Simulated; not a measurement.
# NaBr+ (doublet): one geometry, many settings

Aim: run NaBr+ (doublet) at one geometry under a spread of methods and options, and see what each costs and gives.

Program: an electronic-structure code, Gaussian basis. Level of theory: the settings change from run to run. These are calculated values, not measurements.

16 further runs of the same task are left out: 7 for a known fault of the program, 4 that didn't finish, 5 set aside as unsound or not needed.

## (1) What is computed

The geometry is a PBE0/def2-TZVP stationary point (not a proven minimum) of the parent state, kept for this charge and spin. No spin-orbit coupling is included. The filled d shell of Br may be among the frozen orbitals whatever the setting's name suggests; the logs give the count.

2 atoms, charge 1, spin multiplicity 2.

Atoms are counted from 1 here; the program's logs count them from 0.

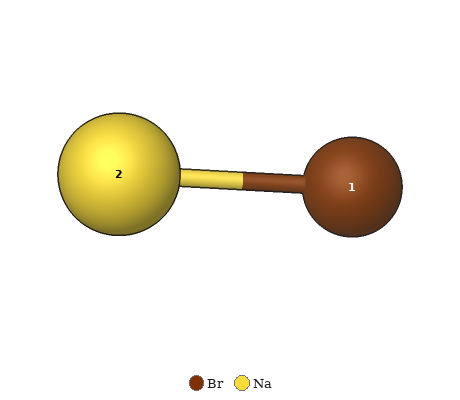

The geometry (bromine brown, sodium yellow); atoms are numbered from 1 in the order of the file.

Geometry (Å):

```xyz
2
charge 1, multiplicity 2
Br    0.0000    0.0000    0.0000
Na    0.0000    0.0000    2.5068
```

## (2) MP2 on UHF/aug-cc-pVDZ

Input file in.yaml:

```yaml
crystal:
  periodic: [false, false, false]
  atoms:
    - {symbol: Br, position_ang: [0.000000, 0.000000, 0.000000]}
    - {symbol: Na, position_ang: [0.000000, 0.000000, 2.506800]}
basis:
  gaussian: {orbitals: aug-cc-pVDZ}
total_charge: 1
magnetization: {spin_polarized: true, initial_magnetization: 1}
hamiltonian: {pseudopotentials: {relativity: none}}
correlation: {method: mp2, electrons: valence}
accuracy: high
output: {forces: true}
```

On the command line:

```console
$ dft run in.yaml --threads 1 --pin off --events-out ev --progress --plain --max-ram 2393MiB
```

Output:

```text
Functional definition: HF
  name "HF"
  cite "Fock, Z. Phys. 61, 126 (1930) doi:10.1007/BF01340294"
  parent pbe
  exchange = exact_x
  correlation = 0
1099 factors; integrals over basis functions are off by at most 4.4e-9 eV
mean field evaluation 1: about -74396.4845 eV, gradient 1.1e1 eV
mean field evaluation 2: about -74396.4925 eV, gradient 1.1e1 eV
mean field evaluation 4: about -74397.1050 eV, gradient 5.3e-1 eV
mean field evaluation 8: about -74397.1075 eV, gradient 2.1e-4 eV
mean field evaluation 16: about -74397.1075 eV, gradient 3.4e-3 eV
mean field evaluation 32: about -74396.5906 eV, gradient 6.3e-1 eV
mean field -74397.10749988 eV, -2734.0432724499 hartree, gradient 2.5e-8 eV, S^2 0.756441; 9 other end points of the search recorded, 0 dependent functions left out
10 core orbitals not correlated: weight in the atoms' cores, before any rotation towards them, 1.000 or more for the frozen orbitals, at most 0.000 for the correlated occupied ones
reference -74397.10749988 eV, -2734.0432724499 hartree; 13, 12 occupied and 40, 41 virtual orbitals, 1099 factors
second order -3.15085429 eV of doubles, -0.00000000 eV of singles
the calculation of the forces begins
Total energy: -74400.25835417 eV, -2734.1590642093 hartree
Atom 0 at     0.000000     0.000000     0.000000 Å, force     0.000000    -0.000000    -1.575241 eV/Å
Atom 1 at     0.000000     0.000000     2.506800 Å, force    -0.000000     0.000000     1.575241 eV/Å
Dipole moment:     0.000000     0.000000     1.566507 e Å
```

It took 20 s on 1 thread of Intel Xeon at 2.50GHz, shared host.

From the report: ⟨S²⟩ of the determinant 0.756 (pure doublet: 0.75).

## (3) NEVPT2(5,6)/6-31G

Input file in.yaml:

```yaml
crystal:
  periodic: [false, false, false]
  atoms:
    - {symbol: Br, position_ang: [0.000000, 0.000000, 0.000000]}
    - {symbol: Na, position_ang: [0.000000, 0.000000, 2.506800]}
basis:
  gaussian: {orbitals: 6-31G}
total_charge: 1
magnetization: {spin_polarized: false, initial_magnetization: 1}
correlation: {method: sc_nevpt2, electrons: outside_noble_gas, active_space: {window: {electrons: 5, orbitals: 6}, states: [{multiplicity: 2, weights: [0.5, 0.5, 1, 1]}]}}
```

Launched as before.

Output:

```text
Functional definition: HF
  name "HF"
  cite "Fock, Z. Phys. 61, 126 (1930) doi:10.1007/BF01340294"
  parent pbe
  exchange = exact_x
  correlation = 0
663 factors; integrals over basis functions are off by at most 1.0e-7 eV
mean field evaluation 1: about -74387.0599 eV, gradient 1.5e1 eV
mean field evaluation 2: about -74387.0827 eV, gradient 1.5e1 eV
mean field evaluation 4: about -74387.5396 eV, gradient 4.2e-1 eV
mean field evaluation 8: about -74387.5421 eV, gradient 7.2e-5 eV
mean field evaluation 16: about -74387.4953 eV, gradient 3.8e0 eV
mean field evaluation 32: about -74387.0909 eV, gradient 4.3e-1 eV
mean field evaluation 64: about -74387.0481 eV, gradient 5.3e-2 eV
mean field -74387.54213278 eV, -2733.6917516927 hartree, gradient 1.5e-6 eV, S^2 0.750000; 9 other end points of the search recorded, 0 dependent functions left out
reference -74387.54213278 eV, -2733.6917516927 hartree; 23, 22 occupied and 19, 20 virtual orbitals, 663 factors
state -74387.63050725 eV, -2733.6949993945 hartree
state -74387.63050725 eV, -2733.6949993945 hartree
state -74387.26789847 eV, -2733.6816737677 hartree
state -74380.10264510 eV, -2733.4183555630 hartree
state -74387.63050725 eV, -2733.6949993945 hartree; corrected -74388.27537766 eV, -2733.7186979449 hartree
state -74387.63050725 eV, -2733.6949993945 hartree; corrected -74388.27537766 eV, -2733.7186979449 hartree
state -74387.26789847 eV, -2733.6816737677 hartree; corrected -74387.82363112 eV, -2733.7020965660 hartree
state -74380.10264510 eV, -2733.4183555630 hartree; corrected -74380.71196599 eV, -2733.4407476928 hartree
Total energy: -74385.60365826 eV, -2733.6205140679 hartree
```

It took 16 s on 1 thread of Intel Xeon at 2.50GHz, shared host.

From the report: 76 determinants; active occupations (of the averaged states) 1.66, 1.49, 1.49, 0.34, 0.01, 0.01.

## (4) MP2 on ROHF/cc-pVDZ

Input file in.yaml:

```yaml
crystal:
  periodic: [false, false, false]
  atoms:
    - {symbol: Br, position_ang: [0.000000, 0.000000, 0.000000]}
    - {symbol: Na, position_ang: [0.000000, 0.000000, 2.506800]}
basis:
  gaussian: {orbitals: cc-pVDZ, point_charges: [{charge: 1.00, position_ang: [3.789, -0.810, 0.255]}]}
total_charge: 1
magnetization: {spin_polarized: false, initial_magnetization: 1}
hamiltonian: {pseudopotentials: {relativity: scalar}}
correlation: {method: mp2, electrons: valence}
accuracy: high
output: {forces: true}
```

Launched as before.

Output:

```text
Functional definition: HF
  name "HF"
  cite "Fock, Z. Phys. 61, 126 (1930) doi:10.1007/BF01340294"
  parent pbe
  exchange = exact_x
  correlation = 0
834 factors; integrals over basis functions are off by at most 4.6e-9 eV
mean field evaluation 1: about -75069.5519 eV, gradient 1.3e1 eV
mean field evaluation 2: about -75069.5658 eV, gradient 1.3e1 eV
mean field evaluation 4: about -75070.0434 eV, gradient 3.4e-1 eV
mean field evaluation 8: about -75070.0446 eV, gradient 7.0e-4 eV
mean field evaluation 16: about -75070.0443 eV, gradient 1.2e-1 eV
mean field evaluation 32: about -75069.8681 eV, gradient 5.2e-1 eV
mean field evaluation 64: about -75069.5888 eV, gradient 7.1e-1 eV
mean field -75070.04455893 eV, -2758.7732532369 hartree, gradient 2.8e-8 eV, S^2 0.750000; 9 other end points of the search recorded, 0 dependent functions left out
mean field evaluation 96: about -75070.0197 eV, gradient 1.1e0 eV
mean field evaluation 128: about -75069.5920 eV, gradient 2.7e-1 eV
10 core orbitals not correlated: weight in the atoms' cores, before any rotation towards them, 1.000 or more for the frozen orbitals, at most 0.000 for the correlated occupied ones
reference -75070.04455893 eV, -2758.7732532369 hartree; 13, 12 occupied and 22, 23 virtual orbitals, 834 factors
second order -2.94083491 eV of doubles, -0.06757730 eV of singles
the calculation of the forces begins
Total energy: -75073.05297114 eV, -2758.8838103466 hartree
Relativity: scalar
Atom 0 at     0.000000     0.000000     0.000000 Å, force     0.001605    -0.000343    -1.621437 eV/Å
Atom 1 at     0.000000     0.000000     2.506800 Å, force    -0.481315     0.102894     1.907591 eV/Å
Dipole moment:    -0.134777     0.028812     1.615468 e Å
```

Run time: 19 s. Hardware: 1 thread of Intel Xeon at 2.50GHz, shared host.

## (5) CASSCF(1,5)/6-31G

Input file in.yaml:

```yaml
crystal:
  periodic: [false, false, false]
  atoms:
    - {symbol: Br, position_ang: [0.000000, 0.000000, 0.000000]}
    - {symbol: Na, position_ang: [0.000000, 0.000000, 2.506800]}
basis:
  gaussian: {orbitals: 6-31G}
total_charge: 1
magnetization: {spin_polarized: false, initial_magnetization: 1}
correlation: {active_space: {window: {electrons: 1, orbitals: 5}}}
output: {forces: true}
```

The command is unchanged.

Output:

```text
Functional definition: HF
  name "HF"
  cite "Fock, Z. Phys. 61, 126 (1930) doi:10.1007/BF01340294"
  parent pbe
  exchange = exact_x
  correlation = 0
394 factors; integrals over basis functions are off by at most 4.0e-4 eV
mean field evaluation 1: about -74387.0617 eV, gradient 1.5e1 eV
mean field evaluation 2: about -74387.0837 eV, gradient 1.5e1 eV
mean field evaluation 4: about -74387.5395 eV, gradient 4.2e-1 eV
mean field evaluation 8: about -74387.5421 eV, gradient 7.5e-5 eV
mean field evaluation 16: about -74387.4953 eV, gradient 3.8e0 eV
mean field evaluation 32: about -74387.0909 eV, gradient 4.3e-1 eV
mean field evaluation 64: about -74387.0481 eV, gradient 5.3e-2 eV
mean field -74387.54207524 eV, -2733.6917495779 hartree, gradient 1.5e-6 eV, S^2 0.750000; 10 other end points of the search recorded, 0 dependent functions left out
reference -74387.54207524 eV, -2733.6917495779 hartree; 23, 22 occupied and 19, 20 virtual orbitals, 394 factors
state -74387.54207524 eV, -2733.6917495780 hartree
the calculation of the forces begins
Total energy: -74387.54207524 eV, -2733.6917495780 hartree
Atom 0 at     0.000000     0.000000     0.000000 Å, force    -0.000000    -0.000000    -1.844577 eV/Å
Atom 1 at     0.000000     0.000000     2.506800 Å, force     0.000000     0.000000     1.844577 eV/Å
Dipole moment:    -0.000000    -0.000000     1.755619 e Å
```

It took 13 s on 1 thread of Intel Xeon at 2.50GHz, shared host.

From the report: 5 determinants; active occupations 1.00, 0.00, 0.00, 0.00, 0.00. With so small a space the active step adds no correlation: the energy is the mean field's.

## (6) MP2 on ROHF/6-31G

Input file in.yaml:

```yaml
crystal:
  periodic: [false, false, false]
  atoms:
    - {symbol: Br, position_ang: [0.000000, 0.000000, 0.000000]}
    - {symbol: Na, position_ang: [0.000000, 0.000000, 2.506800]}
basis:
  gaussian: {orbitals: 6-31G, fitting: {mean_field: def2-universal-jkfit}}
total_charge: 1
magnetization: {spin_polarized: false, initial_magnetization: 1}
correlation: {method: mp2, electrons: all}
```

Launched as before.

Output:

```text
Functional definition: HF
  name "HF"
  cite "Fock, Z. Phys. 61, 126 (1930) doi:10.1007/BF01340294"
  parent pbe
  exchange = exact_x
  correlation = 0
378 factors; integrals over basis functions are off by at most 4.9e-2 eV
mean field evaluation 1: about -74387.0830 eV, gradient 1.5e1 eV
mean field evaluation 2: about -74387.4962 eV, gradient 8.2e0 eV
mean field evaluation 4: about -74387.5387 eV, gradient 1.1e-1 eV
mean field evaluation 8: about -74387.5387 eV, gradient 4.1e-2 eV
mean field evaluation 16: about -74387.0876 eV, gradient 4.2e-1 eV
mean field evaluation 32: about -74387.5372 eV, gradient 2.9e-1 eV
mean field -74387.53874962 eV, -2733.6916273639 hartree, gradient 1.4e-6 eV, S^2 0.750000; 9 other end points of the search recorded, 0 dependent functions left out
mean field evaluation 64: about -74387.4824 eV, gradient 3.8e0 eV
reference -74387.53874962 eV, -2733.6916273639 hartree; 23, 22 occupied and 19, 20 virtual orbitals, 378 factors
second order -5.80492869 eV of doubles, -0.01086331 eV of singles
Total energy: -74393.35454163 eV, -2733.9053537780 hartree
```

Run time: 11 s. Hardware: 1 thread of Intel Xeon at 2.50GHz, shared host.

## (7) CCSDT on UHF/aug-cc-pVDZ

Input file in.yaml:

```yaml
crystal:
  periodic: [false, false, false]
  atoms:
    - {symbol: Br, position_ang: [0.000000, 0.000000, 0.000000]}
    - {symbol: Na, position_ang: [0.000000, 0.000000, 2.506800]}
basis:
  gaussian: {orbitals: aug-cc-pVDZ, fitting: {mean_field: def2-universal-jkfit}}
total_charge: 1
magnetization: {spin_polarized: true, initial_magnetization: 1}
correlation: {method: ccsdt, electrons: outside_noble_gas}
scf: {omitted_lower_state_checks: [cluster_reference]}
```

The command is unchanged.

Output:

```text
Functional definition: HF
  name "HF"
  cite "Fock, Z. Phys. 61, 126 (1930) doi:10.1007/BF01340294"
  parent pbe
  exchange = exact_x
  correlation = 0
these checks for a lower state are left out or cut short: cluster_reference
378 factors; integrals over basis functions are off by at most 3.3e-1 eV
mean field evaluation 1: about -74396.4929 eV, gradient 1.1e1 eV
mean field evaluation 2: about -74397.0734 eV, gradient 3.2e0 eV
mean field evaluation 4: about -74397.1062 eV, gradient 1.2e-1 eV
mean field evaluation 8: about -74397.1048 eV, gradient 4.0e-1 eV
mean field evaluation 16: about -74396.5895 eV, gradient 6.3e-1 eV
mean field evaluation 32: about -74396.5433 eV, gradient 6.9e-7 eV
mean field -74397.10636180 eV, -2734.0432306263 hartree, gradient 1.4e-6 eV, S^2 0.756441; 9 other end points of the search recorded, 0 dependent functions left out
19 core orbitals not correlated: weight in the atoms' cores, before any rotation towards them, 0.999 or more for the frozen orbitals, at most 0.000 for the correlated occupied ones
reference -74397.10636180 eV, -2734.0432306263 hartree; 4, 3 occupied and 40, 41 virtual orbitals, 378 factors
second order -2.66577802 eV of doubles, -0.00000000 eV of singles
cycle   1  -2.99117806 eV  change   -3.3e-1 eV  update   3.9e-2
cycle   2  -3.12229503 eV  change   -1.3e-1 eV  update   1.4e-2
cycle   3  -3.13203030 eV  change   -9.7e-3 eV  update   4.1e-3
cycle   4  -3.13238099 eV  change   -3.5e-4 eV  update   1.6e-3
cycle   5  -3.13237950 eV  change    1.5e-6 eV  update   6.6e-4
cycle   6  -3.13237743 eV  change    2.1e-6 eV  update   3.3e-4
cycle   7  -3.13243252 eV  change   -5.5e-5 eV  update   1.3e-4
cycle   8  -3.13245597 eV  change   -2.3e-5 eV  update   5.2e-5
cycle   9  -3.13244711 eV  change    8.9e-6 eV  update   2.0e-5
cycle  10  -3.13244040 eV  change    6.7e-6 eV  update   9.3e-6
cycle  11  -3.13244095 eV  change   -5.5e-7 eV  update   4.5e-6
cycle  12  -3.13244354 eV  change   -2.6e-6 eV  update   1.9e-6
cycle  13  -3.13244403 eV  change   -5.0e-7 eV  update   9.7e-7
cycle  14  -3.13244417 eV  change   -1.4e-7 eV  update   4.7e-7
Total energy: -74400.23880597 eV, -2734.1583458264 hartree
Checks for a lower state left out: cluster_reference
```

Run time: 20 s. Hardware: 1 thread of Intel Xeon at 2.50GHz, shared host.

From the report: ⟨S²⟩ of the determinant 0.756 (pure doublet: 0.75); correlation -3.1324 eV; T1 0.007; largest double amplitude 0.03.

## (8) CASSCF(1,2)/6-31G*

Input file in.yaml:

```yaml
crystal:
  periodic: [false, false, false]
  atoms:
    - {symbol: Br, position_ang: [0.000000, 0.000000, 0.000000]}
    - {symbol: Na, position_ang: [0.000000, 0.000000, 2.506800]}
basis:
  gaussian: {orbitals: "6-31G*"}
total_charge: 1
magnetization: {spin_polarized: false, initial_magnetization: 1}
correlation: {active_space: {window: {electrons: 1, orbitals: 2}}}
```

Launched as before.

Output:

```text
Functional definition: HF
  name "HF"
  cite "Fock, Z. Phys. 61, 126 (1930) doi:10.1007/BF01340294"
  parent pbe
  exchange = exact_x
  correlation = 0
490 factors; integrals over basis functions are off by at most 5.5e-4 eV
mean field evaluation 1: about -74388.4524 eV, gradient 1.6e1 eV
mean field evaluation 2: about -74388.4663 eV, gradient 1.6e1 eV
mean field evaluation 4: about -74388.9719 eV, gradient 5.4e-1 eV
mean field evaluation 8: about -74388.9743 eV, gradient 7.3e-5 eV
mean field evaluation 16: about -74388.9743 eV, gradient 4.6e-2 eV
mean field evaluation 32: about -74388.7099 eV, gradient 1.1e0 eV
mean field evaluation 64: about -74388.4370 eV, gradient 3.0e-6 eV
mean field -74388.97429112 eV, -2733.7443825407 hartree, gradient 3.7e-6 eV, S^2 0.750000; 8 other end points of the search recorded, 0 dependent functions left out
reference -74388.97429112 eV, -2733.7443825407 hartree; 23, 22 occupied and 31, 32 virtual orbitals, 490 factors
state -74388.97429112 eV, -2733.7443825407 hartree
Total energy: -74388.97429112 eV, -2733.7443825407 hartree
```

It took 17 s on 1 thread of Intel Xeon at 2.50GHz, shared host.

From the report: 2 determinants; active occupations 1.00, 0.00. With so small a space the active step adds no correlation: the energy is the mean field's.

## (9) CISDT/6-31G

Input file in.yaml:

```yaml
crystal:
  periodic: [false, false, false]
  atoms:
    - {symbol: Br, position_ang: [0.000000, 0.000000, 0.000000]}
    - {symbol: Na, position_ang: [0.000000, 0.000000, 2.506800]}
basis:
  gaussian: {orbitals: 6-31G}
total_charge: 1
magnetization: {spin_polarized: false, initial_magnetization: 1}
hamiltonian: {pseudopotentials: {relativity: scalar}}
correlation: {active_space: {ras: {orbitals: [3, 1, 19], electrons: 7, max_holes: 3, max_particles: 3}, fixed_orbitals: true}}
```

Same command.

Output:

```text
Functional definition: HF
  name "HF"
  cite "Fock, Z. Phys. 61, 126 (1930) doi:10.1007/BF01340294"
  parent pbe
  exchange = exact_x
  correlation = 0
397 factors; integrals over basis functions are off by at most 1.8e-4 eV
mean field evaluation 1: about -75075.0474 eV, gradient 2.0e1 eV
mean field evaluation 2: about -75075.0677 eV, gradient 2.0e1 eV
mean field evaluation 4: about -75075.5937 eV, gradient 4.1e-1 eV
mean field evaluation 8: about -75075.5969 eV, gradient 7.6e-5 eV
mean field evaluation 16: about -75075.5969 eV, gradient 4.1e-2 eV
mean field evaluation 32: about -75075.1371 eV, gradient 4.5e-1 eV
mean field evaluation 64: about -75075.0937 eV, gradient 3.0e-5 eV
mean field -75075.59692724 eV, -2758.9772990088 hartree, gradient 3.3e-6 eV, S^2 0.750000; 9 other end points of the search recorded, 0 dependent functions left out
reference -75075.59692724 eV, -2758.9772990088 hartree; 23, 22 occupied and 19, 20 virtual orbitals, 397 factors
state -75076.45243812 eV, -2759.0087384536 hartree
Total energy: -75076.45243812 eV, -2759.0087384536 hartree
Relativity: scalar
```

It took 8 s on 1 thread of Intel Xeon at 2.50GHz, shared host.

From the report: 40,254 determinants.

## (10) CASSCF(7,4)/6-31G

Input file in.yaml:

```yaml
crystal:
  periodic: [false, false, false]
  atoms:
    - {symbol: Br, position_ang: [0.000000, 0.000000, 0.000000]}
    - {symbol: Na, position_ang: [0.000000, 0.000000, 2.506800]}
basis:
  gaussian: {orbitals: 6-31G}
total_charge: 1
magnetization: {spin_polarized: false, initial_magnetization: 1}
correlation: {active_space: {window: {electrons: 7, orbitals: 4}}}
output: {forces: true}
```

Launched as before.

Output:

```text
Functional definition: HF
  name "HF"
  cite "Fock, Z. Phys. 61, 126 (1930) doi:10.1007/BF01340294"
  parent pbe
  exchange = exact_x
  correlation = 0
394 factors; integrals over basis functions are off by at most 4.0e-4 eV
mean field evaluation 1: about -74387.0617 eV, gradient 1.5e1 eV
mean field evaluation 2: about -74387.0837 eV, gradient 1.5e1 eV
mean field evaluation 4: about -74387.5395 eV, gradient 4.2e-1 eV
mean field evaluation 8: about -74387.5421 eV, gradient 7.5e-5 eV
mean field evaluation 16: about -74387.4953 eV, gradient 3.8e0 eV
mean field evaluation 32: about -74387.0909 eV, gradient 4.3e-1 eV
mean field evaluation 64: about -74387.0481 eV, gradient 5.3e-2 eV
mean field -74387.54207524 eV, -2733.6917495779 hartree, gradient 1.5e-6 eV, S^2 0.750000; 10 other end points of the search recorded, 0 dependent functions left out
reference -74387.54207524 eV, -2733.6917495779 hartree; 23, 22 occupied and 19, 20 virtual orbitals, 394 factors
state -74387.54207524 eV, -2733.6917495779 hartree
the calculation of the forces begins
Total energy: -74387.54207524 eV, -2733.6917495779 hartree
Atom 0 at     0.000000     0.000000     0.000000 Å, force    -0.000000    -0.000000    -1.844577 eV/Å
Atom 1 at     0.000000     0.000000     2.506800 Å, force     0.000000     0.000000     1.844577 eV/Å
Dipole moment:    -0.000000    -0.000000     1.755619 e Å
```

Run time: 6 s. Hardware: 1 thread of Intel Xeon at 2.50GHz, shared host.

From the report: 4 determinants; active occupations 2.00, 2.00, 2.00, 1.00. With so small a space the active step adds no correlation: the energy is the mean field's.

## (11) The runs in one table

Where basis and cores are those of an earlier FCI/6-31G run (-74388.4105 eV), and the state is the same kind, the miss against it is given.

| level | correlated | functions | energy (eV) | from FCI (meV) | time |
| --- | --- | --- | --- | --- | --- |
| MP2 on UHF/aug-cc-pVDZ | valence | 63 | -74400.2584 |  | 20 s |
| NEVPT2(5,6)/6-31G (mean of several states) | outside noble gas | 42 | -74385.6037 |  | 16 s |
| MP2 on ROHF/cc-pVDZ (beside a point charge, relativity set) | valence | 45 | -75073.0530 |  | 19 s |
| CASSCF(1,5)/6-31G |  | 42 | -74387.5421 | 868.4 | 13 s |
| MP2 on ROHF/6-31G | all | 42 | -74393.3545 |  | 11 s |
| CCSDT on UHF/aug-cc-pVDZ | outside noble gas | 63 | -74400.2388 |  | 20 s |
| CASSCF(1,2)/6-31G* |  | 54 | -74388.9743 |  | 17 s |
| CISDT/6-31G (relativity set) | outside noble gas | 42 | -75076.4524 |  | 8 s |
| CASSCF(7,4)/6-31G |  | 42 | -74387.5421 | 868.4 | 6 s |

## (12) What came out

| quantity | value |
| --- | --- |
| runs | 9 |
| quickest | CASSCF(7,4)/6-31G, 6 s |
| slowest | CCSDT on UHF/aug-cc-pVDZ, 20 s |

**Reading.** Total energies in different bases, with other cores or another treatment of relativity can't be set against each other. CCSDT on UHF/aug-cc-pVDZ took 3 times as long as CASSCF(7,4)/6-31G; the jobs differ in more than the method. Hartree-Fock, CASSCF and CASCI lack dynamic correlation by design.
